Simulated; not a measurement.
# GePH (singlet): one geometry, many settings at a displaced geometry (v2)

What do other methods and options give for GePH (singlet) at this geometry, and how long do they take?

The runs use an electronic-structure code, Gaussian basis; the settings change from run to run.

8 further runs of the same task are left out: 4 that didn't finish, 4 set aside as unsound or not needed.

## 1. What is computed

The geometry is a PBE0/def2-TZVP stationary point (not a proven minimum) with its atoms shifted at random (size 0.100 Å). No spin-orbit coupling is included. The filled d shell of Ge may be among the frozen orbitals whatever the setting's name suggests; the logs give the count.

3 atoms, charge 0, spin multiplicity 1.

Atoms are counted from 1 here; the program's logs count them from 0.

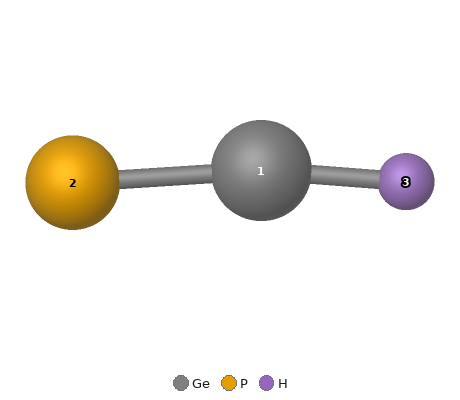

The geometry (germanium grey, phosphorus amber, hydrogen purple); atoms are numbered from 1 in the order of the file.

## 2. MRCISD+Q(6,4)/6-31G

File in.yaml:

```yaml
crystal:
  periodic: [false, false, false]
  atoms:
    - {symbol: Ge, position_ang: [0.084376, 0.005225, 0.152798]}
    - {symbol: P, position_ang: [-0.080498, 0.013599, -1.830709]}
    - {symbol: H, position_ang: [-0.003878, -0.018825, 1.677911]}
basis:
  gaussian: {orbitals: 6-31G}
correlation: {method: fic_mrcisd_q, electrons: outside_noble_gas, active_space: {window: {electrons: 6, orbitals: 4}, states: [{multiplicity: 1, weights: [1, 0.5, 1, 0.5]}, {multiplicity: 3, weights: [1]}]}}
accuracy: high
```

Started as:

```sh
$ dft run in.yaml --threads 1 --pin off --events-out ev --progress --plain --max-ram 2393MiB
```

Standard output:

```text
Functional definition: HF
  name "HF"
  cite "Fock, Z. Phys. 61, 126 (1930) doi:10.1007/BF01340294"
  parent pbe
  exchange = exact_x
  correlation = 0
740 factors; integrals over basis functions are off by at most 3.8e-9 eV
mean field evaluation 1: about -65747.2783 eV, gradient 1.8e1 eV
mean field evaluation 2: about -65747.3505 eV, gradient 1.8e1 eV
mean field evaluation 4: about -65748.8272 eV, gradient 1.5e0 eV
mean field evaluation 8: about -65748.8462 eV, gradient 2.4e-1 eV
mean field evaluation 16: about -65748.8470 eV, gradient 1.4e-8 eV
mean field -65748.84698633 eV, -2416.2255605784 hartree, gradient 1.4e-8 eV, S^2 0.000000; 0 other end points of the search recorded, 0 dependent functions left out; unrestricted orbitals would lower it
reference -65748.84698633 eV, -2416.2255605784 hartree; 24, 24 occupied and 20, 20 virtual orbitals, 740 factors
state -65749.33810814 eV, -2416.2436089721 hartree
state -65745.98012793 eV, -2416.1202054755 hartree
state -65744.23146366 eV, -2416.0559432487 hartree
state -65742.06028997 eV, -2415.9761540874 hartree
contracted CI cycle   1: correlation 0.00000000 eV, 0.0000000000 hartree, residual 1.13e1 eV
contracted CI cycle   2: correlation -2.84353472 eV, -0.1044979735 hartree, residual 2.81e0 eV
contracted CI cycle   3: correlation -3.10108981 eV, -0.1139629484 hartree, residual 9.61e-1 eV
contracted CI cycle   4: correlation -3.13257925 eV, -0.1151201640 hartree, residual 3.91e-1 eV
contracted CI cycle   5: correlation -3.13748319 eV, -0.1153003805 hartree, residual 1.68e-1 eV
contracted CI cycle   6: correlation -3.13834018 eV, -0.1153318743 hartree, residual 6.38e-2 eV
contracted CI cycle   7: correlation -3.13845488 eV, -0.1153360895 hartree, residual 2.27e-2 eV
contracted CI cycle   8: correlation -3.13846975 eV, -0.1153366358 hartree, residual 7.46e-3 eV
contracted CI cycle   9: correlation -3.13847125 eV, -0.1153366910 hartree, residual 2.26e-3 eV
contracted CI cycle  10: correlation -3.13847139 eV, -0.1153366963 hartree, residual 7.38e-4 eV
contracted CI cycle  11: correlation -3.13847141 eV, -0.1153366969 hartree, residual 2.63e-4 eV
contracted CI cycle  12: correlation -3.13847141 eV, -0.1153366970 hartree, residual 9.89e-5 eV
contracted CI cycle  13: correlation -3.13847141 eV, -0.1153366970 hartree, residual 3.49e-5 eV
contracted CI cycle  14: correlation -3.13847141 eV, -0.1153366970 hartree, residual 1.15e-5 eV
contracted CI cycle  15: correlation -3.13847141 eV, -0.1153366970 hartree, residual 3.82e-6 eV
state -65749.33810814 eV, -2416.2436089721 hartree; corrected -65752.82563393 eV, -2416.3717731808 hartree
contracted CI cycle   1: correlation 0.00000000 eV, 0.0000000000 hartree, residual 1.04e1 eV
contracted CI cycle   2: correlation -2.43903101 eV, -0.0896327365 hartree, residual 2.03e0 eV
contracted CI cycle   3: correlation -2.57050282 eV, -0.0944642362 hartree, residual 6.52e-1 eV
contracted CI cycle   4: correlation -2.58367493 eV, -0.0949483025 hartree, residual 2.18e-1 eV
contracted CI cycle   5: correlation -2.58544070 eV, -0.0950131934 hartree, residual 8.94e-2 eV
contracted CI cycle   6: correlation -2.58575193 eV, -0.0950246307 hartree, residual 4.21e-2 eV
contracted CI cycle   7: correlation -2.58583841 eV, -0.0950278088 hartree, residual 2.50e-2 eV
contracted CI cycle   8: correlation -2.58586397 eV, -0.0950287483 hartree, residual 1.24e-2 eV
contracted CI cycle   9: correlation -2.58586901 eV, -0.0950289333 hartree, residual 4.68e-3 eV
contracted CI cycle  10: correlation -2.58586971 eV, -0.0950289593 hartree, residual 1.83e-3 eV
contracted CI cycle  11: correlation -2.58586982 eV, -0.0950289631 hartree, residual 7.40e-4 eV
contracted CI cycle  12: correlation -2.58586984 eV, -0.0950289637 hartree, residual 3.26e-4 eV
contracted CI cycle  13: correlation -2.58586984 eV, -0.0950289639 hartree, residual 1.76e-4 eV
contracted CI cycle  14: correlation -2.58586984 eV, -0.0950289639 hartree, residual 6.84e-5 eV
contracted CI cycle  15: correlation -2.58586984 eV, -0.0950289639 hartree, residual 2.38e-5 eV
contracted CI cycle  16: correlation -2.58586984 eV, -0.0950289639 hartree, residual 9.49e-6 eV
contracted CI cycle  17: correlation -2.58586984 eV, -0.0950289639 hartree, residual 4.57e-6 eV
contracted CI cycle  18: correlation -2.58586984 eV, -0.0950289639 hartree, residual 1.95e-6 eV
contracted CI cycle  19: correlation -2.58586984 eV, -0.0950289639 hartree, residual 7.22e-7 eV
state -65745.98012793 eV, -2416.1202054755 hartree; corrected -65748.79065507 eV, -2416.2234904428 hartree
contracted CI cycle   1: correlation 0.00000000 eV, 0.0000000000 hartree, residual 1.12e1 eV
contracted CI cycle   2: correlation -2.92295016 eV, -0.1074164373 hartree, residual 3.35e0 eV
contracted CI cycle   3: correlation -3.29326349 eV, -0.1210252012 hartree, residual 1.11e0 eV
contracted CI cycle   4: correlation -3.33847731 eV, -0.1226867782 hartree, residual 4.69e-1 eV
contracted CI cycle   5: correlation -3.34686675 eV, -0.1229950846 hartree, residual 2.23e-1 eV
contracted CI cycle   6: correlation -3.34877960 eV, -0.1230653803 hartree, residual 1.11e-1 eV
contracted CI cycle   7: correlation -3.34938793 eV, -0.1230877360 hartree, residual 6.44e-2 eV
contracted CI cycle   8: correlation -3.34960115 eV, -0.1230955720 hartree, residual 3.75e-2 eV
contracted CI cycle   9: correlation -3.34965924 eV, -0.1230977066 hartree, residual 1.96e-2 eV
contracted CI cycle  10: correlation -3.34967379 eV, -0.1230982413 hartree, residual 9.64e-3 eV
contracted CI cycle  11: correlation -3.34967712 eV, -0.1230983637 hartree, residual 4.57e-3 eV
contracted CI cycle  12: correlation -3.34967784 eV, -0.1230983903 hartree, residual 1.92e-3 eV
contracted CI cycle  13: correlation -3.34967797 eV, -0.1230983947 hartree, residual 7.81e-4 eV
contracted CI cycle  14: correlation -3.34967799 eV, -0.1230983955 hartree, residual 3.37e-4 eV
contracted CI cycle  15: correlation -3.34967799 eV, -0.1230983956 hartree, residual 1.36e-4 eV
contracted CI cycle  16: correlation -3.34967799 eV, -0.1230983956 hartree, residual 5.60e-5 eV
contracted CI cycle  17: correlation -3.34967799 eV, -0.1230983956 hartree, residual 2.15e-5 eV
contracted CI cycle  18: correlation -3.34967799 eV, -0.1230983956 hartree, residual 9.29e-6 eV
contracted CI cycle  19: correlation -3.34967799 eV, -0.1230983956 hartree, residual 4.44e-6 eV
contracted CI cycle  20: correlation -3.34967799 eV, -0.1230983956 hartree, residual 2.16e-6 eV
contracted CI cycle  21: correlation -3.34967799 eV, -0.1230983956 hartree, residual 9.33e-7 eV
state -65744.23146366 eV, -2416.0559432487 hartree; corrected -65748.09134483 eV, -2416.1977912655 hartree
contracted CI cycle   1: correlation 0.00000000 eV, 0.0000000000 hartree, residual 1.23e1 eV
contracted CI cycle   2: correlation -3.88005551 eV, -0.1425894101 hartree, residual 4.73e0 eV
contracted CI cycle   3: correlation -4.62082616 eV, -0.1698122292 hartree, residual 1.38e0 eV
contracted CI cycle   4: correlation -4.68553472 eV, -0.1721902251 hartree, residual 5.30e-1 eV
contracted CI cycle   5: correlation -4.69567795 eV, -0.1725629818 hartree, residual 2.44e-1 eV
contracted CI cycle   6: correlation -4.69812696 eV, -0.1726529815 hartree, residual 1.30e-1 eV
contracted CI cycle   7: correlation -4.69902118 eV, -0.1726858434 hartree, residual 9.01e-2 eV
contracted CI cycle   8: correlation -4.69947684 eV, -0.1727025883 hartree, residual 6.22e-2 eV
contracted CI cycle   9: correlation -4.69965548 eV, -0.1727091535 hartree, residual 3.80e-2 eV
contracted CI cycle  10: correlation -4.69972497 eV, -0.1727117070 hartree, residual 2.48e-2 eV
contracted CI cycle  11: correlation -4.69975231 eV, -0.1727127116 hartree, residual 1.52e-2 eV
contracted CI cycle  12: correlation -4.69976197 eV, -0.1727130667 hartree, residual 8.66e-3 eV
contracted CI cycle  13: correlation -4.69976455 eV, -0.1727131615 hartree, residual 4.23e-3 eV
contracted CI cycle  14: correlation -4.69976519 eV, -0.1727131852 hartree, residual 2.26e-3 eV
contracted CI cycle  15: correlation -4.69976540 eV, -0.1727131927 hartree, residual 1.25e-3 eV
contracted CI cycle  16: correlation -4.69976546 eV, -0.1727131950 hartree, residual 6.88e-4 eV
contracted CI cycle  17: correlation -4.69976548 eV, -0.1727131957 hartree, residual 3.40e-4 eV
contracted CI cycle  18: correlation -4.69976548 eV, -0.1727131958 hartree, residual 1.56e-4 eV
contracted CI cycle  19: correlation -4.69976548 eV, -0.1727131958 hartree, residual 6.98e-5 eV
contracted CI cycle  20: correlation -4.69976548 eV, -0.1727131958 hartree, residual 3.07e-5 eV
contracted CI cycle  21: correlation -4.69976548 eV, -0.1727131958 hartree, residual 1.48e-5 eV
contracted CI cycle  22: correlation -4.69976548 eV, -0.1727131958 hartree, residual 7.55e-6 eV
contracted CI cycle  23: correlation -4.69976548 eV, -0.1727131958 hartree, residual 3.98e-6 eV
contracted CI cycle  24: correlation -4.69976548 eV, -0.1727131958 hartree, residual 1.87e-6 eV
contracted CI cycle  25: correlation -4.69976548 eV, -0.1727131958 hartree, residual 9.87e-7 eV
contracted CI cycle  26: correlation -4.69976548 eV, -0.1727131958 hartree, residual 8.22e-7 eV
contracted CI cycle  27: correlation -4.69976548 eV, -0.1727131958 hartree, residual 6.33e-7 eV
contracted CI cycle  28: correlation -4.69976548 eV, -0.1727131958 hartree, residual 3.18e-7 eV
contracted CI cycle  29: correlation -4.69976548 eV, -0.1727131958 hartree, residual 1.39e-7 eV
contracted CI cycle  30: correlation -4.69976548 eV, -0.1727131958 hartree, residual 5.72e-8 eV
contracted CI cycle  31: correlation -4.69976548 eV, -0.1727131958 hartree, residual 2.52e-8 eV
state -65742.06028997 eV, -2415.9761540874 hartree; corrected -65749.11294889 eV, -2416.2353345224 hartree
state -65747.00323452 eV, -2416.1578039492 hartree
contracted CI cycle   1: correlation 0.00000000 eV, 0.0000000000 hartree, residual 1.05e1 eV
contracted CI cycle   2: correlation -2.56976816 eV, -0.0944372382 hartree, residual 2.26e0 eV
contracted CI cycle   3: correlation -2.76298535 eV, -0.1015378389 hartree, residual 9.47e-1 eV
contracted CI cycle   4: correlation -2.80414916 eV, -0.1030505810 hartree, residual 4.63e-1 eV
contracted CI cycle   5: correlation -2.81404404 eV, -0.1034142111 hartree, residual 2.30e-1 eV
contracted CI cycle   6: correlation -2.81600782 eV, -0.1034863788 hartree, residual 9.91e-2 eV
contracted CI cycle   7: correlation -2.81636683 eV, -0.1034995719 hartree, residual 4.09e-2 eV
contracted CI cycle   8: correlation -2.81642208 eV, -0.1035016023 hartree, residual 1.66e-2 eV
contracted CI cycle   9: correlation -2.81643131 eV, -0.1035019415 hartree, residual 6.71e-3 eV
contracted CI cycle  10: correlation -2.81643287 eV, -0.1035019990 hartree, residual 2.66e-3 eV
contracted CI cycle  11: correlation -2.81643309 eV, -0.1035020072 hartree, residual 1.07e-3 eV
contracted CI cycle  12: correlation -2.81643313 eV, -0.1035020085 hartree, residual 4.90e-4 eV
contracted CI cycle  13: correlation -2.81643314 eV, -0.1035020088 hartree, residual 2.41e-4 eV
contracted CI cycle  14: correlation -2.81643314 eV, -0.1035020089 hartree, residual 9.47e-5 eV
contracted CI cycle  15: correlation -2.81643314 eV, -0.1035020089 hartree, residual 3.37e-5 eV
contracted CI cycle  16: correlation -2.81643314 eV, -0.1035020089 hartree, residual 1.13e-5 eV
contracted CI cycle  17: correlation -2.81643314 eV, -0.1035020089 hartree, residual 4.29e-6 eV
contracted CI cycle  18: correlation -2.81643314 eV, -0.1035020089 hartree, residual 1.74e-6 eV
state -65747.00323452 eV, -2416.1578039492 hartree; corrected -65750.21552906 eV, -2416.2758535961 hartree
Total energy: -65750.02107745 eV, -2416.2687076312 hartree
```

Run time: 7.5 s. Hardware: 1 thread of AMD EPYC, shared host.

From the report: 10 determinants; active occupations (of the averaged states) 1.87, 1.82, 1.53, 0.78.

## 3. HF/def2-SVP

File in.yaml:

```yaml
crystal:
  periodic: [false, false, false]
  atoms:
    - {symbol: Ge, position_ang: [0.084376, 0.005225, 0.152798]}
    - {symbol: P, position_ang: [-0.080498, 0.013599, -1.830709]}
    - {symbol: H, position_ang: [-0.003878, -0.018825, 1.677911]}
basis:
  gaussian: {orbitals: def2-SVP}
magnetization: {spin_polarized: true, initial_magnetization: 0}
hamiltonian: {xc: hf}
scf: {lower_state_search: off}
output: {forces: true, orbitals: {seedname: orbitals}}
```

Same command.

Standard output, cut to the lines that bear on the results:

```text
Functional definition: HF
  name "HF"
  cite "Fock, Z. Phys. 61, 126 (1930) doi:10.1007/BF01340294"
  parent pbe
[...]
525 factors; integrals over basis functions are off by at most 1.4e-3 eV
[...]
mean field -65749.39520915 eV, -2416.2457073955 hartree, gradient 4.9e-6 eV, S^2 0.000000; 0 other end points of the search recorded, 0 dependent functions left out
[...]
reference -65749.39520915 eV, -2416.2457073955 hartree; 24, 24 occupied and 31, 31 virtual orbitals, 525 factors
Total energy: -65749.39520915 eV, -2416.2457073955 hartree
Atom 0 at     0.084376     0.005225     0.152798 Å, force    -0.207311    -0.015779    -0.108790 eV/Å
Atom 1 at    -0.080498     0.013599    -1.830709 Å, force     0.102187     0.003653     0.427579 eV/Å
Atom 2 at    -0.003878    -0.018825     1.677911 Å, force     0.105124     0.012126    -0.318789 eV/Å
Dipole moment:     0.021713    -0.005079     0.621731 e Å
Checks for a lower state left out: stability, starts, cluster_reference, orbital_swaps, neighbouring_geometries, increment
```

It took 1.1 s on 1 thread of AMD EPYC, shared host.

From the report: ⟨S²⟩ of the determinant 0.000 (pure singlet: 0.00).

(Continued in part 2 of 2.)
